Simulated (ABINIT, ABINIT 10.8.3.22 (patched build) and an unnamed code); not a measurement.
## Li2HN (R3m): one GW calculation in two programs

At matched settings, how closely do two programs agree for Li2HN (R3m)?

Program: ABINIT 10.8.3.22 (patched build) and the unnamed code. Level of theory: PBEsol and many-body steps on it, plane waves. Results are calculated unless marked as measured.

## (1) The structure

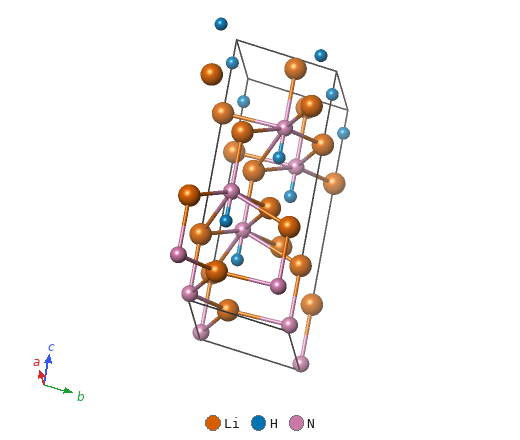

The cell as given, from a free direction (lithium orange, hydrogen blue, nitrogen pink). 2×1×1 cells are drawn. This picture shows the conventional cell, with its axes. Bonds to atoms that aren't drawn are left out. Some periodic images of atoms are drawn too.

The cell and positions are those that the Materials Project relaxed with its own functionals (PBE, PBE+U or r2SCAN), kept fixed.

## (2) Empty states on the mesh, 4×4×4 mesh, 91 bands

This step: ABINIT 10.8.3.22 (patched build); DFT, PBEsol, plane waves, norm-conserving pseudopotentials.

The sums over transitions need many empty states on a uniform mesh; this step solves for them.

Input file run.abi:

```
acell 3*1.0 Angstrom
rprim 
  1.801550854310 1.040125870694 3.032341226900
  -1.801550854310 1.040125870694 3.032341226900
  0.000000000000 -2.080251741389 3.032341226900
ntypat 3
znucl 3 1 7
natom 4
typat 1 1 2 3
xred 
  0.282210000000 0.282210000000 0.282210000000
  0.747246000000 0.747246000000 0.747246000000
  0.088517000000 0.088517000000 0.088517000000
  0.975026000000 0.975026000000 0.975026000000
pp_dirpath "pseudos"
pseudos "Li.upf, H.upf, N.upf"
ecut 36
ngkpt 4 4 4
nshiftk 1
shiftk 0 0 0
kptopt 1
chksymbreak 0
iscf -2
irdden 1
istwfk *1
nband 91
nbdbuf 8
tolwfr 1e-09
nstep 60
prtvol 0
indata_prefix "in"
outdata_prefix "out"
tmpdata_prefix "tmp"
```

Started as:

```
$ abinit run.abi > log
```

Numbers of over 12 decimals in the logs are rounded to 6 here.

What it wrote:

```text
.Version 10.8.3.22 of ABINIT. v10.8.2 released Aug 2026.

 Symmetries : space group R3 m (#160); Bravais hR (rhombohedral)
[... echo of the input left out ...]
== DATASET  1 ==================================================================
-   mpi_nproc: 1, omp_nthreads: -1 (-1 if OMP is not activated)

--- !DatasetInfo
iteration_state: {dtset: 1, }
dimensions: {natom: 4, nkpt: 13, mband: 91, nsppol: 1, nspinor: 1, nspden: 1, mpw: 2393, }
cutoff_energies: {ecut:  36.0, pawecutdg:  -1.0, }
[...]
3.38784    3.46328    3.47474    3.47474    3.55878    3.55878    3.56822    3.60286
   3.60286    3.61822    3.61822    3.66678    3.68075    3.68075    3.72990    3.72993
   3.73372    3.75151    3.77851
 prteigrs : prtvol=0 or 1, do not print more k-points.

== END DATASET(S) ==============================================================
================================================================================

 -outvars: echo values of variables after computation  --------
            nband          91
             nkpt          13
          spgroup         160
 [... the other variables as echoed above ...]

 Calculation completed.
```

The job ended after 65 s (1 MPI rank of Arm Neoverse V1, shared host; peak memory 0.1 GiB).

This step gave:

| Item | Value |
| --- | --- |
| gap | 2.408 eV |
| k of the valence top | 0, 0, 0 |
| k of the conduction bottom | 0, 0, 0 |
| least direct gap | 2.408 eV |
| k points computed | 13 |
| lowest point of the top converged band, above the valence top | 89.4855 eV |

On this mesh the gap is 2.408 eV.

The density comes from a self-consistent run that is not shown.

## (3) Screening, 4×4×4 mesh, 37 bands, screening to 114.3 eV

The RPA dielectric matrix is built and inverted for each q.

This step: RPA screening on PBEsol, plane waves, norm-conserving pseudopotentials.

Edit run.abi of step 2 so:

```diff
@@ -22,10 +22,11 @@
 chksymbreak 0
-iscf -2
-irdden 1
 istwfk *1
-nband 91
-nbdbuf 8
-tolwfr 1e-09
-nstep 60
-prtvol 0
+occopt 1
+irdwfk 1
+optdriver 3
+nband 37
+ecuteps 4.2
+inclvkb 2
+awtr 1
+symchi 1
 indata_prefix "in"
```

Started as:

```
$ abinit run.abi > log
```

What it wrote:

```text
.Version 10.8.3.22 of ABINIT. v10.8.2 released Aug 2026.

 Symmetries : space group R3 m (#160); Bravais hR (rhombohedral)
[... echo of the input left out ...]
== DATASET  1 ==================================================================
-   mpi_nproc: 1, omp_nthreads: -1 (-1 if OMP is not activated)

--- !DatasetInfo
iteration_state: {dtset: 1, }
dimensions: {natom: 4, nkpt: 13, mband: 37, nsppol: 1, nspinor: 1, nspden: 1, mpw: 2393, }
cutoff_energies: {ecut:  36.0, pawecutdg:  -1.0, }
electrons: {nelect:   1.20000000E+01, charge:   0.00000000E+00, occopt:   1.00000000E+00, tsmear:   1.00000000E-02, }

 SCREENING: Calculation of the susceptibility and dielectric matrices

 Based on a program developped by R.W. Godby, V. Olevano, G. Onida, and L. Reining.
 Incorporated in ABINIT by V. Olevano, G.-M. Rignanese, and M. Torrent.
.Using double precision arithmetic ; gwpc =  8

[... cell and pseudopotentials left out ...]
--------------------------------------------------------------------------------

 ==== K-mesh for the wavefunctions ====
 Number of points in the irreducible wedge :    13
[... list of points left out ...]
 Together with  6 symmetry operations and time-reversal symmetry
 yields    64 points in the full Brillouin Zone.

 ==== Q-mesh for the screening function ====
 Number of points in the irreducible wedge :    13
[... list of points left out ...]
 Together with  6 symmetry operations and time-reversal symmetry
 yields    64 points in the full Brillouin Zone.

 setmesh: FFT mesh size selected  =    25x   25x   25
          total number of points  =        15625

 vcoul_init : cutoff-mode = AUXILIARY_FUNCTION
 q-points for optical limit:   1
     1)      0.000010    0.000020    0.000030

- screening: taking advantage of time-reversal symmetry
- Maximum band index for partially occupied states nbvw = 6
- Remaining bands to be divided among processors   nbcw = 31
- Number of bands treated by each node ~31

 Number of electrons calculated from density =   12.0000; Expected =   12.0000
 average of density, n =  0.052158
 r_s =    1.6603
 omega_plasma =   22.0301 [eV]

 calculating chi0 at frequencies [eV] :
  1    0.000000E+00    0.000000E+00
  2    0.000000E+00    2.203013E+01

--------------------------------------------------------------------------------
  q-point number  1        q = ( 0.000000, 0.000000, 0.000000) [r.l.u.]
--------------------------------------------------------------------------------
[... chi0 elements left out ...]
 For q-point:  0.000010 0.000020 0.000030
  dielectric constant =   3.6342
  dielectric constant without local fields =   4.1518

  Average fulfillment of the sum rule on Im[epsilon] for q-point    1 :     50.84  [%]
[... wings left out ...]
  q-point number  2        q = ( 0.250000, 0.000000, 0.000000) [r.l.u.]
--------------------------------------------------------------------------------
[... chi0 elements left out ...]
  Average fulfillment of the sum rule on Im[epsilon] for q-point    2 :     68.56  [%]

 [... 11 further q-points ...]
```

Run time: 21 s. Hardware: 1 MPI rank; peak memory 0.19 GiB.

This step gave:

```yaml
eps_infinity_with_local_fields_on_this_mesh_along_the_program_s_q_direction: 3.634
the_same_without_local_fields: 4.152
plasma_frequency: 22.03 eV
plane_waves_in_the_screening_matrix: 101
```

Local fields lower ε∞ by 12 %. On a Γ-centred mesh this coarse the value itself is usually too large, while a short band sum pulls it down.

## (4) ABINIT, norm-conserving, Godby-Needs plasmon pole

The self-energy is evaluated for the states that the input lists, and the levels follow from it, in one-shot runs by the linearised quasiparticle equation.

This step: G0W0 on PBEsol, plane waves, norm-conserving pseudopotentials.

Edit run.abi of step 3 so:

```diff
@@ -25,8 +25,15 @@
 irdwfk 1
-optdriver 3
+optdriver 4
 nband 37
+gwcalctyp 0
+ecutsigx 36
+symsigma 1
+nkptgw 1
+kptgw 
+  0.0000000000 0.0000000000 0.0000000000
+bdgw 
+  5 8
 ecuteps 4.2
-inclvkb 2
-awtr 1
-symchi 1
+irdscr 1
+ppmodel 1
 indata_prefix "in"
```

Started as:

```
$ abinit run.abi > log
```

What it wrote:

```text
.Version 10.8.3.22 of ABINIT. v10.8.2 released Aug 2026.

 Symmetries : space group R3 m (#160); Bravais hR (rhombohedral)
[... echo of the input left out ...]
== DATASET  1 ==================================================================
-   mpi_nproc: 1, omp_nthreads: -1 (-1 if OMP is not activated)

--- !DatasetInfo
iteration_state: {dtset: 1, }
dimensions: {natom: 4, nkpt: 13, mband: 37, nsppol: 1, nspinor: 1, nspden: 1, mpw: 2393, }
cutoff_energies: {ecut:  36.0, pawecutdg:  -1.0, }
electrons: {nelect:   1.20000000E+01, charge:   0.00000000E+00, occopt:   1.00000000E+00, tsmear:   1.00000000E-02, }

 SIGMA: Calculation of the GW corrections

 Based on a program developped by R.W. Godby, V. Olevano, G. Onida, and L. Reining.
 Incorporated in ABINIT by V. Olevano, G.-M. Rignanese, and M. Torrent.
.Using double precision arithmetic ; gwpc =  8

[... cell and pseudopotentials left out ...]
--------------------------------------------------------------------------------

 ==== K-mesh for the wavefunctions ====
 Number of points in the irreducible wedge :    13
[... list of points left out ...]
 Together with  6 symmetry operations and time-reversal symmetry
 yields    64 points in the full Brillouin Zone.

 ==== Q-mesh for screening function ====
 Number of points in the irreducible wedge :    13
[... list of points left out ...]
 Together with  6 symmetry operations and time-reversal symmetry
 yields    64 points in the full Brillouin Zone.

 vcoul_init : cutoff-mode = AUXILIARY_FUNCTION
 q-points for optical limit:   1
     1)      0.000010    0.000020    0.000030
 setmesh: FFT mesh size selected  =    40x   40x   40
          total number of points  =        64000

 Number of electrons calculated from density =   12.0000; Expected =   12.0000
 average of density, n =  0.052158
 r_s =    1.6603
 omega_plasma =   22.0301 [eV]

 === KS Band Gaps ===
  >>>> For spin  1
   Minimum direct gap =   2.4084 [eV], located at k-point      :   0.0000  0.0000  0.0000
   Fundamental gap    =   2.4084 [eV], Top of valence bands at :   0.0000  0.0000  0.0000
                                       Bottom of conduction at :   0.0000  0.0000  0.0000
 SIGMA fundamental parameters:
 PLASMON POLE MODEL  1
 number of plane-waves for SigmaX                 2373
 number of plane-waves for SigmaC and W            101
 number of plane-waves for wavefunctions          2373
 number of bands                                    37
 number of independent spin polarizations            1
 number of spinorial components                      1
 number of k-points in IBZ                          13
 number of q-points in IBZ                          13
 number of symmetry operations                       6
 number of k-points in BZ                           64
 number of q-points in BZ                           64
 number of frequencies for dSigma/dE                 9
 frequency step for dSigma/dE [eV]                0.25
 number of omega for Sigma on real axis              0
 max omega for Sigma on real axis  [eV]           0.00
 zcut for avoiding poles [eV]                     0.10

 EPSILON^-1 parameters (SCR file):
 dimension of the eps^-1 matrix on file            101
 dimension of the eps^-1 matrix used               101
 number of plane-waves for wavefunctions          2373
 number of bands                                    37
 number of q-points in IBZ                          13
 number of frequencies                               2
 number of real frequencies                          1
 number of imag frequencies                          1

 matrix elements of self-energy operator (all in [eV])

 Perturbative Calculation

--- !SelfEnergy_ee
iteration_state: {dtset: 1, }
kpoint     : [   0.000,    0.000,    0.000, ]
spin       : 1
KS_gap     :    2.408
QP_gap     :    3.936
Delta_QP_KS:    1.528
data: !SigmaeeData |
     Band     E0 <VxcDFT>   SigX SigC(E0)      Z dSigC/dE  Sig(E)    E-E0       E
        5   1.344 -15.942 -19.982   3.322   0.772  -0.296 -16.495  -0.554   0.791
        6   1.344 -15.942 -19.982   3.322   0.772  -0.296 -16.495  -0.554   0.791
        7   3.753 -10.253  -5.816  -3.247   0.819  -0.221  -9.279   0.974   4.727
        8   8.129  -9.332  -4.079  -3.695   0.824  -0.213  -8.048   1.284   9.412

== END DATASET(S) ==============================================================
================================================================================

 -outvars: echo values of variables after computation  --------
           etotal      0.0000000000E+00
            nband          37
             nkpt          13
          spgroup         160
 [... the other variables as echoed above ...]

 Calculation completed.
```

Wall time 3.4 s (1 MPI rank); peak memory 0.2 GiB.

Numbers from this step:

```
G0W0 gap on the points computed              : 3.936 eV
starting gap on the mesh                     : 2.408 eV
k of the valence top                         : 0, 0, 0
k of the conduction bottom                   : 0, 0, 0
Z at the valence top                         : 0.772
Z at the conduction bottom                   : 0.819
least direct G0W0 gap on the computed points : 3.936 eV
```

The gap on the mesh goes from 2.41 eV to 3.94 eV, a correction of +1.53 eV.

## (5) Screening, 4×4×4 mesh, 37 bands, screening to 114.3 eV

This step: RPA screening on PBEsol, plane waves, norm-conserving pseudopotentials.

Edit run.abi of step 4 so:

```diff
@@ -25,15 +25,14 @@
 irdwfk 1
-optdriver 4
+optdriver 3
 nband 37
-gwcalctyp 0
-ecutsigx 36
-symsigma 1
-nkptgw 1
-kptgw 
-  0.0000000000 0.0000000000 0.0000000000
-bdgw 
-  5 8
 ecuteps 4.2
-irdscr 1
-ppmodel 1
+inclvkb 2
+awtr 1
+symchi 1
+gwcalctyp 2
+nfreqre 16
+freqremax 40 eV
+nfreqim 8
+spmeth 1
+nomegasf 120
 indata_prefix "in"
```

Started as:

```
$ abinit run.abi > log
```

What it wrote:

```text
.Version 10.8.3.22 of ABINIT. v10.8.2 released Aug 2026.

 Symmetries : space group R3 m (#160); Bravais hR (rhombohedral)
[... echo of the input left out ...]
== DATASET  1 ==================================================================
-   mpi_nproc: 1, omp_nthreads: -1 (-1 if OMP is not activated)

--- !DatasetInfo
iteration_state: {dtset: 1, }
dimensions: {natom: 4, nkpt: 13, mband: 37, nsppol: 1, nspinor: 1, nspden: 1, mpw: 2393, }
cutoff_energies: {ecut:  36.0, pawecutdg:  -1.0, }
electrons: {nelect:   1.20000000E+01, charge:   0.00000000E+00, occopt:   1.00000000E+00, tsmear:   1.00000000E-02, }

 SCREENING: Calculation of the susceptibility and dielectric matrices

 Based on a program developped by R.W. Godby, V. Olevano, G. Onida, and L. Reining.
 Incorporated in ABINIT by V. Olevano, G.-M. Rignanese, and M. Torrent.
.Using double precision arithmetic ; gwpc =  8

[... cell and pseudopotentials left out ...]
--------------------------------------------------------------------------------

 ==== K-mesh for the wavefunctions ====
 Number of points in the irreducible wedge :    13
[... list of points left out ...]
 Together with  6 symmetry operations and time-reversal symmetry
 yields    64 points in the full Brillouin Zone.

 ==== Q-mesh for the screening function ====
 Number of points in the irreducible wedge :    13
[... list of points left out ...]
 Together with  6 symmetry operations and time-reversal symmetry
 yields    64 points in the full Brillouin Zone.

 setmesh: FFT mesh size selected  =    25x   25x   25
          total number of points  =        15625

 vcoul_init : cutoff-mode = AUXILIARY_FUNCTION
 q-points for optical limit:   1
     1)      0.000010    0.000020    0.000030

- screening: taking advantage of time-reversal symmetry
- Maximum band index for partially occupied states nbvw = 6
- Remaining bands to be divided among processors   nbcw = 31
- Number of bands treated by each node ~31

 Number of electrons calculated from density =   12.0000; Expected =   12.0000
 average of density, n =  0.052158
 r_s =    1.6603
 omega_plasma =   22.0301 [eV]

 calculating chi0 at frequencies [eV] :
  1    0.000000E+00    0.000000E+00
  2    2.666667E+00    0.000000E+00
  3    5.333333E+00    0.000000E+00
[...]
23    0.000000E+00    5.610691E+01
 24    0.000000E+00    7.899913E+01

--------------------------------------------------------------------------------
  q-point number  1        q = ( 0.000000, 0.000000, 0.000000) [r.l.u.]
--------------------------------------------------------------------------------
[... chi0 elements left out ...]
  [... further frequencies ...]

 No. of calculated frequencies >  15, stop printing
 For q-point:  0.000010 0.000020 0.000030
  dielectric constant =   3.6499
  dielectric constant without local fields =   4.1714

  Average fulfillment of the sum rule on Im[epsilon] for q-point    1 :     50.84  [%]
[... wings left out ...]
  q-point number  2        q = ( 0.250000, 0.000000, 0.000000) [r.l.u.]
--------------------------------------------------------------------------------
[... chi0 elements left out ...]
  [... further frequencies ...]

 No. of calculated frequencies >  15, stop printing
  Average fulfillment of the sum rule on Im[epsilon] for q-point    2 :     68.57  [%]

 [... 11 further q-points ...]
```

Run time: 25 s. Hardware: 1 MPI rank; peak memory 0.22 GiB.

Numbers from this step:

```yaml
eps_infinity_with_local_fields_on_this_mesh_along_the_program_s_q_direction: 3.650
the_same_without_local_fields: 4.171
plasma_frequency: 22.03 eV
plane_waves_in_the_screening_matrix: 101
```

(Part 1 of 2 ends here.)

[Paths, hosts, dates, memory and timing lines, banners, echoed tables and standing remarks are left out of the program output.]

[Logs are printed without paths, hosts, clocks, repeated set-up lines and the standing remarks that a program may print on its own settings, such as how far it seeks lower states.]

[Runs of the session that timed out or met a known fault of the program may be left out.]

[Hosts, paths, dates, database ids (printed as entryN), source tags and the programs' standing remarks are cut or masked in the printed files.]

[G0W0 gaps are taken among the corrected bands and points alone; a level outside them can change the order at an edge.]

[Where the unnamed code stands beside ABINIT at settings called matched, ABINIT's density can come from a denser mesh and the files from another edition; pairs whose starting gaps differed by over 0.03 eV were left out, so agreement reads better than it is.]
